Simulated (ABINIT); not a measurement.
# SbSI (Pna2_1): changed settings of a GW run in ABINIT, part 2 of 2

A base run on SbSI (Pna2_1), then changed inputs.

ABINIT 10.8.3; LDA and many-body steps on it, plane waves. Known limits of the many-body steps: not at the basis limit; no spin-orbit coupling; coarse k mesh.

So far. Step 3 (Base): The gap on the mesh goes from 1.98 eV to 2.91 eV, a correction of +0.94 eV. Step 4 (No symmetry in the self-energy): Against G0W0 in ABINIT (1×1×2 mesh, 228 bands, screening to 87.1 eV, Godby-Needs plasmon pole), the gap moves by +0.000 eV.

## Step 6: Scissors in G

Level of this step: G0W0 on LDA, plane waves, norm-conserving pseudopotentials (ABINIT).

The input, run.abi:

```
acell 3*1.0 Angstrom
rprim 
  9.150549000000 0.000000000000 0.000000000000
  0.000000000000 10.702902000000 0.000000000000
  0.000000000000 0.000000000000 4.143220000000
ntypat 3
znucl 51 16 53
natom 12
typat 1 1 1 1 2 2 2 2 3 3 3 3
xred 
  0.604376000000 0.377816000000 0.281016000000
  0.395624000000 0.622184000000 0.781016000000
  0.895624000000 0.877816000000 0.781016000000
  0.104376000000 0.122184000000 0.281016000000
  0.350023000000 0.459803000000 0.267326000000
  0.649977000000 0.540197000000 0.767326000000
  0.149977000000 0.959803000000 0.767326000000
  0.850023000000 0.040197000000 0.267326000000
  0.009848000000 0.682230000000 0.260958000000
  0.990152000000 0.317770000000 0.760958000000
  0.490152000000 0.182230000000 0.760958000000
  0.509848000000 0.817770000000 0.260958000000
pp_dirpath "pseudos"
pseudos "Sb.upf, S.upf, I.upf"
ecut 40
ngkpt 1 1 2
nshiftk 1
shiftk 0 0 0
kptopt 1
chksymbreak 0
istwfk *1
occopt 1
irdwfk 1
optdriver 4
nband 228
gwcalctyp 0
ecutsigx 40
symsigma 1
nkptgw 1
kptgw 
  0.0000000000 0.0000000000 0.0000000000
bdgw 
  91 94
ecuteps 3.2
irdscr 1
ppmodel 1
mbpt_sciss 1.0 eV
indata_prefix "in"
outdata_prefix "out"
tmpdata_prefix "tmp"
```

Started as:

```sh
$ OMP_NUM_THREADS=1 mpirun -n 4 abinit run.abi > log
```

The log of the run:

```text
.Version 10.8.3 of ABINIT. v10.8.2 released Aug 2026.

 Symmetries : space group Pn a 2_1 (# 33); Bravais oP (primitive ortho.)
[... echo of the input left out ...]
== DATASET  1 ==================================================================
-   mpi_nproc: 4, omp_nthreads: 1 (-1 if OMP is not activated)

--- !DatasetInfo
iteration_state: {dtset: 1, }
dimensions: {natom: 12, nkpt: 2, mband: 228, nsppol: 1, nspinor: 1, nspden: 1, mpw: 33090, }
cutoff_energies: {ecut:  40.0, pawecutdg:  -1.0, }
electrons: {nelect:   1.84000000E+02, charge:   0.00000000E+00, occopt:   1.00000000E+00, tsmear:   1.00000000E-02, }

 SIGMA: Calculation of the GW corrections

 Based on a program developped by R.W. Godby, V. Olevano, G. Onida, and L. Reining.
 Incorporated in ABINIT by V. Olevano, G.-M. Rignanese, and M. Torrent.
.Using double precision arithmetic ; gwpc =  8

[... cell and pseudopotentials left out ...]
--------------------------------------------------------------------------------

 ==== K-mesh for the wavefunctions ====
 Number of points in the irreducible wedge :     2
[... list of points left out ...]
 Together with  4 symmetry operations and time-reversal symmetry
 yields     2 points in the full Brillouin Zone.

 ==== Q-mesh for screening function ====
 Number of points in the irreducible wedge :     2
[... list of points left out ...]
 Together with  4 symmetry operations and time-reversal symmetry
 yields     2 points in the full Brillouin Zone.

 vcoul_init : cutoff-mode = AUXILIARY_FUNCTION
 q-points for optical limit:   1
     1)      0.000010    0.000020    0.000030
 setmesh: FFT mesh size selected  =   108x  120x   48
          total number of points  =       622080

 Number of electrons calculated from density =  184.0000; Expected =  184.0000
[...]
number of q-points in IBZ                           2
 number of symmetry operations                       4
 number of k-points in BZ                            2
 number of q-points in BZ                            2
 number of frequencies for dSigma/dE                 9
 frequency step for dSigma/dE [eV]                0.25
 number of omega for Sigma on real axis              0
 max omega for Sigma on real axis  [eV]           0.00
 zcut for avoiding poles [eV]                     0.10
 scissor energy [eV]                              1.00

 EPSILON^-1 parameters (SCR file):
 dimension of the eps^-1 matrix on file            759
 dimension of the eps^-1 matrix used               759
 number of plane-waves for wavefunctions         33023
 number of bands                                   228
 number of q-points in IBZ                           2
 number of frequencies                               2
 number of real frequencies                          1
 number of imag frequencies                          1

 matrix elements of self-energy operator (all in [eV])

 Perturbative Calculation

--- !SelfEnergy_ee
iteration_state: {dtset: 1, }
kpoint     : [   0.000,    0.000,    0.000, ]
spin       : 1
KS_gap     :    1.977
QP_gap     :    3.115
Delta_QP_KS:    1.139
data: !SigmaeeData |
     Band     E0 <VxcDFT>   SigX SigC(E0)      Z dSigC/dE  Sig(E)    E-E0       E
       91   2.245 -12.661 -16.008   2.995   0.764  -0.309 -12.930  -0.269   1.977
       92   2.417 -12.911 -16.033   2.918   0.761  -0.314 -13.066  -0.155   2.262
       93   4.394 -11.950  -7.931  -3.040   0.778  -0.285 -10.967   0.984   5.378
       94   4.419 -12.246  -8.580  -2.809   0.783  -0.278 -11.358   0.888   5.307

== END DATASET(S) ==============================================================
================================================================================

 -outvars: echo values of variables after computation  --------
           etotal      0.0000000000E+00
            nband         228
             nkpt           2
          spgroup          33
 [... the other variables as echoed above ...]

 Calculation completed.
```

Run time: 21 s. Hardware: 4 MPI ranks of Arm Neoverse V1, shared host; peak memory 2.6 GiB; 85 s of CPU time.

Numbers from this step:

```yaml
g0w0_gap_on_the_points_computed: 3.045 eV
starting_gap_on_the_mesh: 1.977 eV
k_of_the_valence_top: 0, 0, 0
k_of_the_conduction_bottom: 0, 0, 0
z_at_the_valence_top: 0.761
z_at_the_conduction_bottom: 0.783
least_direct_g0w0_gap_on_the_computed_points: 3.045 eV
```

## Step 7: Broadening of the poles

run.abi, as its differences from that of step 6:

```diff
@@ -46,3 +46,3 @@
 ppmodel 1
-mbpt_sciss 1.0 eV
+zcut 1.0 eV
 indata_prefix "in"
```

The log of the run:

```text
.Version 10.8.3 of ABINIT. v10.8.2 released Aug 2026.

 Symmetries : space group Pn a 2_1 (# 33); Bravais oP (primitive ortho.)
[... echo of the input left out ...]
== DATASET  1 ==================================================================
-   mpi_nproc: 4, omp_nthreads: 1 (-1 if OMP is not activated)

--- !DatasetInfo
iteration_state: {dtset: 1, }
dimensions: {natom: 12, nkpt: 2, mband: 228, nsppol: 1, nspinor: 1, nspden: 1, mpw: 33090, }
cutoff_energies: {ecut:  40.0, pawecutdg:  -1.0, }
[...]
92   2.417 -12.911 -16.033   2.857   0.759  -0.318 -13.112  -0.201   2.217
       93   4.394 -11.950  -7.931  -2.985   0.775  -0.290 -11.148   0.802   5.196
       94   4.419 -12.246  -8.580  -2.752   0.779  -0.283 -11.534   0.712   5.131

== END DATASET(S) ==============================================================
================================================================================

 -outvars: echo values of variables after computation  --------
           etotal      0.0000000000E+00
            nband         228
             nkpt           2
          spgroup          33
 [... the other variables as echoed above ...]

 Calculation completed.
```

Elapsed: 21 s, on 4 MPI ranks; peak memory 2.6 GiB.

This step gave:

- G0W0 gap on the points computed: 2.914 eV
- starting gap on the mesh: 1.977 eV
- k of the valence top: 0, 0, 0
- k of the conduction bottom: 0, 0, 0
- least direct G0W0 gap on the computed points: 2.914 eV

Against G0W0 in ABINIT (1×1×2 mesh, 228 bands, screening to 87.1 eV, Godby-Needs plasmon pole), the gap moves by +0.000 eV.

## Step 8: Another k mesh than the file's

run.abi, as its differences from that of step 7:

```diff
@@ -25,3 +25,3 @@
 ecut 40
-ngkpt 1 1 2
+ngkpt 2 2 3
 nshiftk 1
@@ -46,3 +46,2 @@
 ppmodel 1
-zcut 1.0 eV
 indata_prefix "in"
@@ -50 +49,2 @@
 tmpdata_prefix "tmp"
+gwmem 10
```

The log of the run:

```text
.Version 10.8.3 of ABINIT. v10.8.2 released Aug 2026.

 Symmetries : space group Pn a 2_1 (# 33); Bravais oP (primitive ortho.)
================================================================================
 Values of the parameters that define the memory need of the present run
     intxc =       0    ionmov =       0      iscf =       7    lmnmax =       6
     lnmax =       6     mgfft =     120  mpssoang =       3    mqgrid =    5759
     natom =      12  nloc_mem =       1    nspden =       1   nspinor =       1
    nsppol =       1      nsym =       4    n1xccc =    2501    ntypat =       3
    occopt =       1   xclevel =       1
-    mband =         228        mffmem =           1         mkmem =           2
       mpw =       33148          nfft =      576000          nkpt =           8
================================================================================
  Rough estimation (10% accuracy) of disk space for files :
================================================================================

--------------------------------------------------------------------------------
------------- Echo of variables that govern the present computation ------------
--------------------------------------------------------------------------------
 -outvars: echo values of preprocessed input variables --------
            acell      1.8897261259E+00  1.8897261259E+00  1.8897261259E+00 Bohr

             bdgw          91      94
      chksymbreak           0
             ecut      4.00000000E+01 Hartree
          ecuteps      3.20000000E+00 Hartree
         ecutsigx      4.00000000E+01 Hartree
          ecutwfn      4.00000000E+01 Hartree
-          fftalg         312
            gwmem          10
           irdscr           1
           irdwfk           1

[...]
- 51.00000  23.00000  180309                  znucl, zion, pspdat
12 -1012 2 -1 1416                            pspcod,pspxc,lmax,lloc,mmax
     nproj     2     2     2
  pspatm : epsatm=   28.31692806
         --- l  ekb(1:nproj) -->
[...]
pspatm: atomic psp has been read  and splines computed

- S Generated using ONCVPSP code by D. R. Hamann
- 16.00000   6.00000  180309                  znucl, zion, pspdat
12 -1012 2 -1 1132                            pspcod,pspxc,lmax,lloc,mmax
     nproj     2     2     2
  pspatm : epsatm=    8.64647033
         --- l  ekb(1:nproj) -->
[...]
pspatm: atomic psp has been read  and splines computed

- I Generated using ONCVPSP code by D. R. Hamann
- 53.00000  17.00000  201210                  znucl, zion, pspdat
12 -1012 2 -1 1182                            pspcod,pspxc,lmax,lloc,mmax
     nproj     2     2     2
  pspatm : epsatm=   39.11250345
         --- l  ekb(1:nproj) -->
[...]
1    6.872782    1.459467
             2   -6.416550   -2.253733
 pspatm: atomic psp has been read  and splines computed

   5.59918638E+04                                ecore*ucvol(ha*bohr**3)
--------------------------------------------------------------------------------

--- !ERROR
message: |
    Cannot continue, basic dimensions/parameters reported in the header do not agree with input file.
    Check consistency between the content of the WFK external file and the input file.

--- !ERROR
message: |
    Cannot continue, basic dimensions/parameters reported in the header do not agree with input file.
    Check consistency between the content of the WFK external file and the input file.

--- from the log ---
#8  0x45a8d62c6657 in __libc_start_main_impl
#9  0xad544215206f in ???
#10  0xffffffffffffffff in ???
#7  0x564417636573 in __libc_start_call_main
#8  0x564417636657 in __libc_start_main_impl
#9  0xb711aba8206f in ???
#10  0xffffffffffffffff in ???
    Cannot continue, basic dimensions/parameters reported in the header do not agree with input file.
    Check consistency between the content of the WFK external file and the input file.
```

Elapsed: 4.8 s, on 4 MPI ranks; peak memory 0.19 GiB.

The run stopped with an error after 4.8 s.

The program's words: #8  0x45a8d62c6657 in __libc_start_main_impl #7  0x564417636573 in __libc_start_call_main #8  0x564417636657 in __libc_start_main_impl Cannot continue, basic dimensions/parameters reported in the header do not agree with input file. Check consistency between the content of the WFK external file and the input file.

The fault put into this input: another k mesh than the file's.

## Step 9: More bands than the file holds

run.abi, as its differences from that of step 8:

```diff
@@ -25,3 +25,3 @@
 ecut 40
-ngkpt 2 2 3
+ngkpt 1 1 2
 nshiftk 1
@@ -34,3 +34,3 @@
 optdriver 4
-nband 228
+nband 684
 gwcalctyp 0
@@ -49,2 +49 @@
 tmpdata_prefix "tmp"
-gwmem 10
```

The log of the run:

```text
.Version 10.8.3 of ABINIT. v10.8.2 released Aug 2026.

 Symmetries : space group Pn a 2_1 (# 33); Bravais oP (primitive ortho.)
================================================================================
 Values of the parameters that define the memory need of the present run
     intxc =       0    ionmov =       0      iscf =       7    lmnmax =       6
     lnmax =       6     mgfft =     120  mpssoang =       3    mqgrid =    5759
     natom =      12  nloc_mem =       1    nspden =       1   nspinor =       1
    nsppol =       1      nsym =       4    n1xccc =    2501    ntypat =       3
    occopt =       1   xclevel =       1
-    mband =         684        mffmem =           1         mkmem =           1
       mpw =       33090          nfft =      576000          nkpt =           2
================================================================================
  Rough estimation (10% accuracy) of disk space for files :
================================================================================

--------------------------------------------------------------------------------
------------- Echo of variables that govern the present computation ------------
--------------------------------------------------------------------------------
 -outvars: echo values of preprocessed input variables --------
            acell      1.8897261259E+00  1.8897261259E+00  1.8897261259E+00 Bohr

             bdgw          91      94
      chksymbreak           0
             ecut      4.00000000E+01 Hartree
          ecuteps      3.20000000E+00 Hartree
         ecutsigx      4.00000000E+01 Hartree
          ecutwfn      4.00000000E+01 Hartree
-          fftalg         312
           irdscr           1
           irdwfk           1

              ixc       -1012
[...]
R(1)= 17.2920315  0.0000000  0.0000000  G(1)=  0.0578301  0.0000000  0.0000000
 R(2)=  0.0000000 20.2255535  0.0000000  G(2)=  0.0000000  0.0494424  0.0000000
 R(3)=  0.0000000  0.0000000  7.8295511  G(3)=  0.0000000  0.0000000  0.1277212
 Unit cell volume ucvol=  2.7383143E+03 bohr^3
 Angles (23,13,12)=  9.00000000E+01  9.00000000E+01  9.00000000E+01 degrees

--- Pseudopotential description ------------------------------------------------
- Sb Generated using ONCVPSP code by D. R. Hamann
- 51.00000  23.00000  180309                  znucl, zion, pspdat
12 -1012 2 -1 1416                            pspcod,pspxc,lmax,lloc,mmax
     nproj     2     2     2
  pspatm : epsatm=   28.31692806
         --- l  ekb(1:nproj) -->
[...]
pspatm: atomic psp has been read  and splines computed

- S Generated using ONCVPSP code by D. R. Hamann
- 16.00000   6.00000  180309                  znucl, zion, pspdat
12 -1012 2 -1 1132                            pspcod,pspxc,lmax,lloc,mmax
     nproj     2     2     2
  pspatm : epsatm=    8.64647033
         --- l  ekb(1:nproj) -->
[...]
pspatm: atomic psp has been read  and splines computed

- I Generated using ONCVPSP code by D. R. Hamann
- 53.00000  17.00000  201210                  znucl, zion, pspdat
12 -1012 2 -1 1182                            pspcod,pspxc,lmax,lloc,mmax
     nproj     2     2     2
  pspatm : epsatm=   39.11250345
         --- l  ekb(1:nproj) -->
[...]
1    6.872782    1.459467
             2   -6.416550   -2.253733
 pspatm: atomic psp has been read  and splines computed

   5.59918638E+04                                ecore*ucvol(ha*bohr**3)
--------------------------------------------------------------------------------

--- !ERROR
message: |
    Number of bands stored WFK file is less than required.
    WFK mband: 250, self-energy nband: 684

--- !ERROR
message: |
    Number of bands stored WFK file is less than required.
    WFK mband: 250, self-energy nband: 684

--- from the log ---
Number of bands stored WFK file is less than required.
    WFK mband: 250, self-energy nband: 684
```

It took 5 s on 4 MPI ranks; peak memory 0.19 GiB.

The run stopped with an error after 5 s.

The program's words: Number of bands stored WFK file is less than required. WFK mband: 250, self-energy nband: 684

The fault put into this input: more bands than the file holds.

## Step 10: Side by side

Times are wall times on 4 MPI ranks of Arm Neoverse V1, shared host. The host was busy with other work, so they are no guide to cost. A run's time includes the screening step that it read.

| run | mesh | bands | screening cutoff (eV) | DFT gap (eV) | gap on the mesh (eV) | direct (eV) | ε∞ used | time |
| --- | --- | --- | --- | --- | --- | --- | --- | --- |
| base | 1×1×2 | 228 | 87.1 | 1.977 | 2.914 | 2.914 | 10.13 | 7.1 min |
| no symmetry in the self-energy | 1×1×2 | 228 | 87.1 | 1.977 | 2.914 | 2.914 | 10.13 | 7.1 min |
| exchange cutoff | 1×1×2 | 228 | 87.1 | 1.977 | 3.149 | 3.149 | 10.13 | 7.1 min |
| scissors in G | 1×1×2 | 228 | 87.1 | 1.977 | 3.045 | 3.045 | 10.13 | 7.1 min |
| broadening of the poles | 1×1×2 | 228 | 87.1 | 1.977 | 2.914 | 2.914 | 10.13 | 7.1 min |

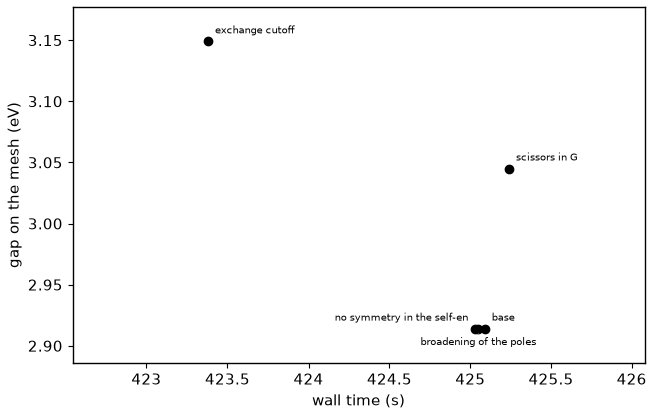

Result against wall time.

## Step 11: What came out

| Property | Result |
| --- | --- |
| base | 2.914 eV |
| no symmetry in the self-energy | 2.914 eV |
| exchange cutoff | 3.149 eV |
| scissors in G | 3.045 eV |
| broadening of the poles | 2.914 eV |
| known limits | not at the basis limit; no spin-orbit coupling; coarse k mesh |

**Reading.** No symmetry in the self-energy: no change against base (keys changed: symsigma). Exchange cutoff: +0.235 eV against base (keys changed: ecutsigx). Scissors in G: +0.131 eV against base (keys changed: mbpt_sciss). Broadening of the poles: no change against base (keys changed: zcut). Bands and cutoff are finite, so the gap is not at the basis limit. The miss can reach some tenths of an eV and take either sign; the mesh is an error of its own. In the G0W0 runs levels were corrected at 1 k point alone, so a gap called «on the mesh» is the least over those, and an edge elsewhere would be missed. The 1×1×2 mesh is coarse for this cell, which bears on the long-range parts of exchange and screening. The many-body steps are scalar-relativistic: spin-orbit coupling is not in them.

[Paths, hosts, dates, memory and timing lines, banners, echoed tables and standing remarks are left out of the program output.]

[Logs are printed without paths, hosts, clocks, repeated set-up lines and the standing remarks that a program may print on its own settings, such as how far it seeks lower states.]

[Runs of the session that timed out or met a known fault of the program may be left out.]

[Hosts, paths, dates, database ids (printed as entryN), source tags and the programs' standing remarks are cut or masked in the printed files.]

[G0W0 gaps are taken among the corrected bands and points alone; a level outside them can change the order at an edge.]

[Where the unnamed code stands beside ABINIT at settings called matched, ABINIT's density can come from a denser mesh and the files from another edition; pairs whose starting gaps differed by over 0.03 eV were left out, so agreement reads better than it is.]
